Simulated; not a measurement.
## Single-point calculation, with input and output: Mn2V2O7 (part 1 of 2)

The run: single-point calculation of Mn2V2O7 (C2, 11 atoms in the cell). Method and program: DFT PBE+U, scalar-relativistic, plane waves, PAW, Ueff = 3.25 eV on V d; Ueff = 3.9 eV on Mn d, spin-polarised.

The structure derives from a Materials Project entry. Figures and captions count atoms from 1; the log counts them from 0 in places.

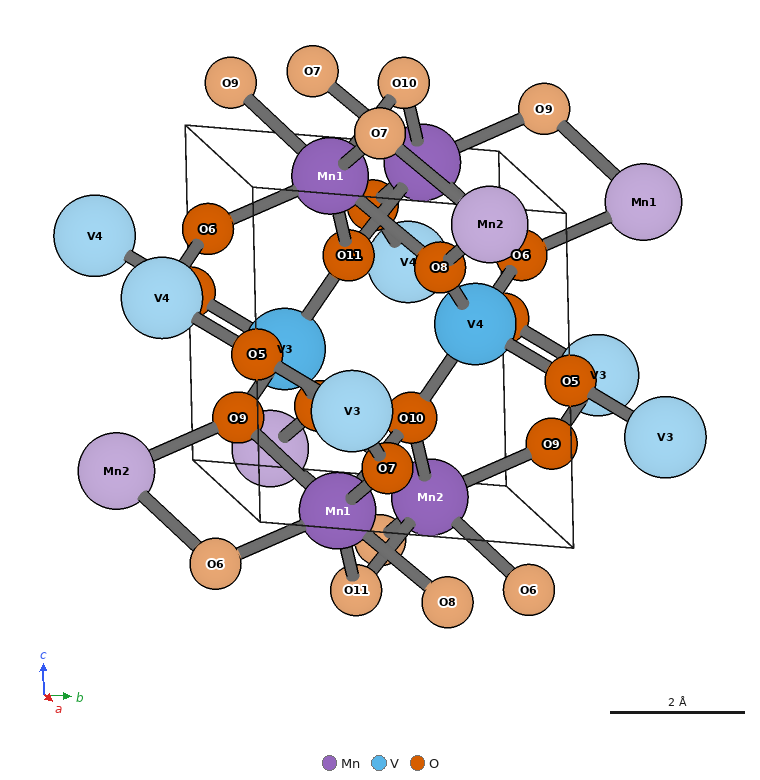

Figure 1. The structure (ball-and-stick view of the cell of the calculation, seen slightly off an axis; neighbours outside the cell are drawn fainter; atoms are numbered from 1 in the order of the input).

**Results in brief**

```csv
quantity,value
outcome,converged
space group (tolerance 0.01 Å),C2 (5)
electrons treated,98
free energy,−17591.2669 eV
Fermi energy,8.228 eV
gap on the k-point mesh,0.74 eV
net moment of the cell,10.00 μB
integrated absolute moment,10.53 μB
pressure,6.14 GPa
largest force (length of the vector),0.707 eV/Å
hardware,"4 threads of AMD EPYC (Zen 3), 16 GiB of memory available, shared host"
wall time,19 s (CPU time 73 s)
peak memory,0.83 GiB
```

**Remarks**

The electronic state found may not be the lowest one. The cell is under a pressure of 6.1 GPa at this level, so it is not at its equilibrium volume.

**The input**
```yaml
crystal:
  lattice:
    - [3.1860591577, -4.360894268, 0.0]
    - [3.1860591577, 4.360894268, 0.0]
    - [-1.0181505234, 0.0, 4.9042283858]
  atoms:
    - { symbol: Mn, position: [0.68527458, 0.31472542, 0.0], spin: 4.0 }
    - { symbol: Mn, position: [0.31027751, 0.68972249, 0.0], spin: 4.0 }
    - { symbol: V, position: [0.24511601, 0.24989388, 0.39618174], spin: 2.0 }
    - { symbol: V, position: [0.75010612, 0.75488399, 0.60381826], spin: 2.0 }
    - { symbol: O, position: [0.99681408, 0.00318592, 0.5] }
    - { symbol: O, position: [0.60205613, 0.93835221, 0.79662353] }
    - { symbol: O, position: [0.06164779, 0.39794387, 0.20337647] }
    - { symbol: O, position: [0.93438596, 0.60724291, 0.79545483] }
    - { symbol: O, position: [0.39275709, 0.06561404, 0.20454517] }
    - { symbol: O, position: [0.57569138, 0.58006351, 0.27817764] }
    - { symbol: O, position: [0.41993649, 0.42430862, 0.72182236] }
basis:
  ecutwfc: 420
kpoints:
  mp_grid: { grid: [4, 4, 4] }
hamiltonian:
  xc: pbe
  hubbard:
    sites:
      - { species: V, l: d, u_eff: 3.25 }
      - { species: Mn, l: d, u_eff: 3.9 }
scf:
  occupations: { method: gaussian, width: 0.1 }
  lower_state_search: "off"
output:
  forces: true
  stress: true
  eigenvalues: true
  populations: true
magnetization:
  spin_polarized: true
```

Run as:
```bash
dft run input.yaml --threads 4 --pin off --max-ram 9216MiB --backend cpu --events-out ev --progress --plain --runs-dir out
```

**What the program printed**
```
Mn: projections on atomic orbitals take those of the free atom [Ne] 3s2 3p6 3d5 4s2, of charge +0.00 (hamiltonian.pseudopotentials.projection_atoms); the dataset's partial waves leave at most 9.0e-7 of an orbital's norm unspanned inside its sphere
V: projections on atomic orbitals take those of the free atom [Ne] 3s2 3p6 3d3 4s2, of charge +0.00 (hamiltonian.pseudopotentials.projection_atoms); the dataset's partial waves leave at most 5.8e-7 of an orbital's norm unspanned inside its sphere
O: projections on atomic orbitals take those of the free atom [He] 2s2 2p4, of charge +0.00 (hamiltonian.pseudopotentials.projection_atoms); the dataset's partial waves leave at most 1.9e-8 of an orbital's norm unspanned inside its sphere
Engine: dft, x86_64-unknown-linux-gnu
Pseudopotentials: kind: paw
Pseudopotential: Mn, paw, valence charge 15, recommended cutoff 420 eV (normal), Mn.paw
Pseudopotential: V, paw, valence charge 13, recommended cutoff 420 eV (normal), V.paw
Pseudopotential: O, paw, valence charge 6, recommended cutoff 420 eV (normal), O.paw
Functional definition: PBE
  parameter kappa = 0.804
  parameter beta = 0.06672455060314922
  exchange = pbe_x(kappa = kappa, mu = beta*pi^2/3)
  correlation = pbe_c(beta = beta)
Crystal: 11 atoms, lattice volume = 136.279 Å³
Basis set: ecut = 420 eV, 2645 PW (Γ), exchange–correlation on 80×80×72 points (8 copies of the dense FFT grid, shifted against one another)
Bands: 66, of which v1, the nominal top of the filled ones, is band 49 counted from 1 (48 counted from 0)
Symmetry: 2 space group operations
Space group: C2 (ITA 5), of the structure as read, at distance tolerance 5.1e-5 Å
Magnetic group: BNS 5.13 (UNI 20), of the structure as read, at distance tolerance 5.1e-5 Å
k-points: 24 of 64 (time reversal used)
Non-local potential: Mn, projectors of the file, l = 0: 3, l = 1: 2, l = 2: 3, l = 3: 1
Non-local potential: V, projectors of the file, l = 0: 3, l = 1: 2, l = 2: 3, l = 3: 1
Non-local potential: O, projectors of the file, l = 0: 2, l = 1: 2, l = 2: 1
PAW form: soft (Blöchl's): semilocal exchange-correlation on the pseudo side does not see the compensation charge
PAW one-centre angular grid: Mn, 590 points (default); XC on 64 Gauss nodes
PAW one-centre angular grid: V, 590 points (default); XC on 64 Gauss nodes
PAW one-centre angular grid: O, 110 points (default); XC on 64 Gauss nodes
Initial density: superposition of atomic densities (chi_scale 0.1, normalization cell, long waves kept (reshape's long-wave potential 0.06 eV rms))
Starting moments: Σ|m| = 12 μB on 4 of 11 sites
Initial wavefunctions: pseudopotential atomic-orbital guess
Functional: x = pbe(κ = 0.804, μ = 0.2195149727645171), c = pbe(β = 0.06672455060314922)
SCF iter   1: F=—  HF=-17594.841099 eV  |F-HF|=—  |Δ(HF+E_count)|=         —  Δρ=1.19e-1 (↑1.19e-1 ↓6.04e-2)  dr2=3.16e1  dr2_m=4.15e0  M=10.000 μB ∫|m|=10.584 μB  β_m=0.30  ethr=3.10e-3  ⟨swp⟩=6.1  Hψ=10862  notcnv=0
preconditioner: auto → Resta (q_TF=auto, 2.582 Å⁻¹)  ε∞=7.3  [insulator: Δε(μ)=0.623 eV  Ē_g=10.280 eV  σ=0.100 eV  W_gap=1.00  n_scr=34 (ndim 8)  ℏωp=25.8 eV  f_vac=0.021  D(μ)=0.00/eV (n_scr^D=0)  ε∞_Penn≈7.3]
spin=Collinear: Resta preconditioning applied to the charge; magnetization (m = ρ↑ − ρ↓) channel mixes plain (no charge-response kernel on spin).
SCF iter   2: F=—  HF=-17590.637691 eV  |F-HF|=—  |Δ(HF+E_count)|=    4.20e0  Δρ=5.41e-2 (↑5.41e-2 ↓4.45e-2)  dr2=4.20e0  dr2_m=2.27e0  M=10.000 μB ∫|m|=11.494 μB  β_m=0.30  ethr=3.10e-3  ⟨swp⟩=2.8  Hψ=6861  notcnv=0  defer=287
SCF iter   3: F=—  HF=-17590.585647 eV  |F-HF|=—  |Δ(HF+E_count)|=   5.20e-2  Δρ=3.44e-2 (↑3.44e-2 ↓3.36e-2)  dr2=1.43e0  dr2_m=1.18e0  M=10.000 μB ∫|m|=11.425 μB  β_m=0.30  ethr=3.10e-3  ⟨swp⟩=3.2  Hψ=6994  notcnv=0  defer=264
SCF iter   4: F=—  HF=-17590.696860 eV  |F-HF|=—  |Δ(HF+E_count)|=   1.11e-1  Δρ=2.46e-2 (↑2.08e-2 ↓2.46e-2)  dr2=3.11e-1  dr2_m=5.68e-1  M=10.000 μB ∫|m|=11.385 μB  β_m=0.30  ethr=1.46e-3  ⟨swp⟩=3.2  Hψ=5806  notcnv=0  defer=247
SCF iter   5: F=—  HF=-17590.924163 eV  |F-HF|=—  |Δ(HF+E_count)|=   2.27e-1  Δρ=1.97e-2 (↑1.97e-2 ↓1.68e-2)  dr2=9.42e-2  dr2_m=3.94e-1  M=10.000 μB ∫|m|=11.241 μB  β_m=0.30  ethr=3.17e-4  ⟨swp⟩=2.8  Hψ=5437  notcnv=0  defer=251
SCF iter   6: F=—  HF=-17591.058734 eV  |F-HF|=—  |Δ(HF+E_count)|=   1.35e-1  Δρ=1.37e-2 (↑1.37e-2 ↓1.37e-2)  dr2=2.26e-2  dr2_m=2.28e-1  M=10.000 μB ∫|m|=11.188 μB  β_m=0.30  ethr=9.61e-5  ⟨swp⟩=3.0  Hψ=5419  notcnv=0  defer=251
SCF iter   7: F=—  HF=-17591.137761 eV  |F-HF|=—  |Δ(HF+E_count)|=   7.90e-2  Δρ=1.10e-2 (↑1.04e-2 ↓1.10e-2)  dr2=5.84e-3  dr2_m=1.41e-1  M=10.000 μB ∫|m|=11.118 μB  β_m=0.30  ethr=2.30e-5  ⟨swp⟩=2.4  Hψ=4751  notcnv=0  defer=251
Mixer restart at iter 7: flushing history
spin-set hold released at iteration 7 (site moments contracting): the magnetisation degrees of freedom join the quasi-Newton model from the next iteration; the mixer history was flushed
SCF iter   8: F=—  HF=-17591.182117 eV  |F-HF|=—  |Δ(HF+E_count)|=   4.44e-2  Δρ=9.21e-3 (↑9.21e-3 ↓8.32e-3)  dr2=4.76e-3  dr2_m=9.47e-2  M=10.000 μB ∫|m|=11.038 μB  β_m=0.59  ethr=5.96e-6  ⟨swp⟩=2.0  Hψ=4372  notcnv=0  defer=252
SCF iter   9: F=—  HF=-17591.275428 eV  |F-HF|=—  |Δ(HF+E_count)|=   9.33e-2  Δρ=6.10e-3 (↑3.98e-3 ↓6.10e-3)  dr2=1.54e-1  dr2_m=2.96e-3  M=10.000 μB ∫|m|=10.806 μB  β_m=0.49  ethr=4.86e-6  ⟨swp⟩=2.9  Hψ=6688  notcnv=0  defer=251
SCF iter  10: F=—  HF=-17591.262405 eV  |F-HF|=—  |Δ(HF+E_count)|=   1.30e-2  Δρ=2.37e-3 (↑2.37e-3 ↓1.56e-3)  dr2=2.99e-3  dr2_m=4.48e-3  M=10.000 μB ∫|m|=10.692 μB  β_m=0.75  ethr=4.86e-6  ⟨swp⟩=2.6  Hψ=6013  notcnv=0  defer=248
SCF iter  11: F=—  HF=-17591.266436 eV  |F-HF|=—  |Δ(HF+E_count)|=   4.03e-3  Δρ=8.44e-4 (↑8.44e-4 ↓6.84e-4)  dr2=9.48e-4  dr2_m=5.31e-4  M=10.000 μB ∫|m|=10.585 μB  β_m=0.80  ethr=3.05e-6  ⟨swp⟩=2.0  Hψ=4825  notcnv=0  defer=248
SCF iter  12: F=—  HF=-17591.266950 eV  |F-HF|=—  |Δ(HF+E_count)|=   5.15e-4  Δρ=5.07e-4 (↑5.07e-4 ↓3.75e-4)  dr2=7.71e-4  dr2_m=4.63e-5  M=10.000 μB ∫|m|=10.542 μB  β_m=0.65  ethr=9.67e-7  ⟨swp⟩=2.0  Hψ=4525  notcnv=0  defer=248
SCF iter  13: F=—  HF=-17591.266842 eV  |F-HF|=—  |Δ(HF+E_count)|=   1.08e-4  Δρ=9.46e-5 (↑9.46e-5 ↓6.84e-5)  dr2=9.86e-6  dr2_m=7.20e-6  M=10.000 μB ∫|m|=10.530 μB  β_m=0.79  ethr=7.87e-7  ⟨swp⟩=2.0  Hψ=4493  notcnv=0  defer=252
SCF iter  14: F=—  HF=-17591.266868 eV  |F-HF|=—  |Δ(HF+E_count)|=   2.58e-5  Δρ=4.52e-5 (↑4.52e-5 ↓3.08e-5)  dr2=3.55e-6  dr2_m=8.09e-7  M=10.000 μB ∫|m|=10.526 μB  β_m=0.79  ethr=1.01e-8  ⟨swp⟩=2.0  Hψ=5239  notcnv=0  defer=251
SCF iter  15: F=—  HF=-17591.266869 eV  |F-HF|=—  |Δ(HF+E_count)|=   1.28e-6  Δρ=2.44e-5 (↑2.44e-5 ↓9.24e-6)  dr2=1.04e-6  dr2_m=1.86e-7  M=10.000 μB ∫|m|=10.525 μB  β_m=0.77  ethr=3.62e-9  ⟨swp⟩=2.0  Hψ=5257  notcnv=0  defer=251
SCF iter  16: F=—  HF=-17591.266870 eV  |F-HF|=—  |Δ(HF+E_count)|=   1.21e-7  Δρ=6.64e-6 (↑6.64e-6 ↓6.04e-6)  dr2=1.20e-7  dr2_m=2.17e-8  M=10.000 μB ∫|m|=10.525 μB  β_m=0.89  ethr=1.06e-9  ⟨swp⟩=2.0  Hψ=4373  notcnv=0  defer=251
iter 17 met the thresholds in force, and the SCF goes on: an eigenvalue changes by 0.64 meV, over its tolerance of 0.50 meV (output.eigenvalues, Limitations)
SCF iter  17: F=-17591.266870 eV  HF=-17591.266870 eV  |F-HF|=4.31e-8  |Δ(HF+E_count)|=   8.54e-8  Δρ=4.02e-6 (↑4.02e-6 ↓3.24e-6)  dr2=5.69e-8  dr2_m=2.71e-9  M=10.000 μB ∫|m|=10.525 μB  β_m=0.82  ethr=1.02e-10  ⟨swp⟩=11.1  Hψ=12096  notcnv=0
SCF iter  18: F=-17591.266870 eV  HF=-17591.266870 eV  |F-HF|=4.51e-9  |Δ(HF+E_count)|=   2.54e-9  Δρ=1.80e-6 (↑1.80e-6 ↓1.30e-6)  dr2=9.12e-9  dr2_m=8.22e-10  M=10.000 μB ∫|m|=10.525 μB  ethr=5.81e-11  ⟨swp⟩=1.9  Hψ=8229  notcnv=0
SCF 1 converged in 18 iterations: F = -17591.266870 eV  dr2 = 9.12e-9
  greatest PAW one-centre occupation: 1.003 electrons in one spin orbital (limit 2), on the Mn atom at site 0 (counted from 0), in its partial waves of l = 1
```

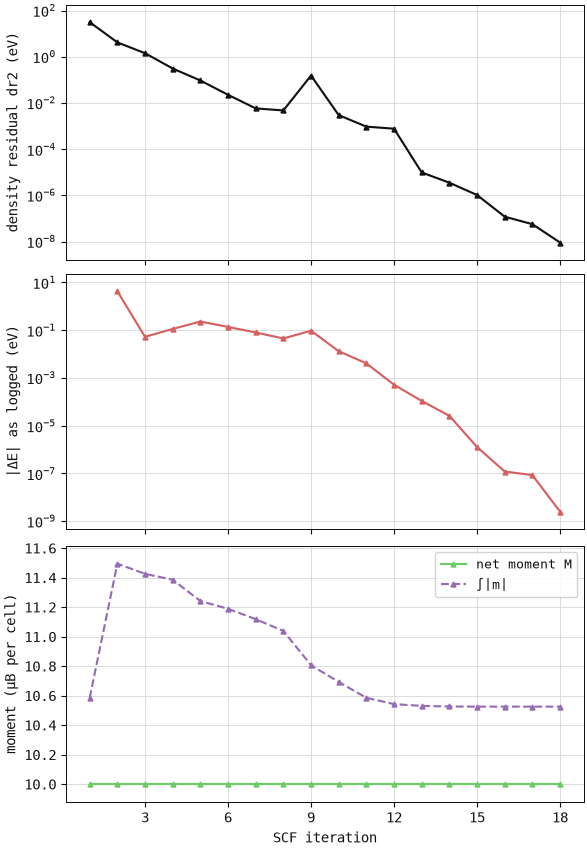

Figure 2. Convergence of the self-consistent field: density residual dr2, size of the energy change and magnetic moment against the SCF iteration. The residual comes down, with one marked jump up, by a factor of about 30, at step 9. The net moment stays at 10.0 μB per cell.
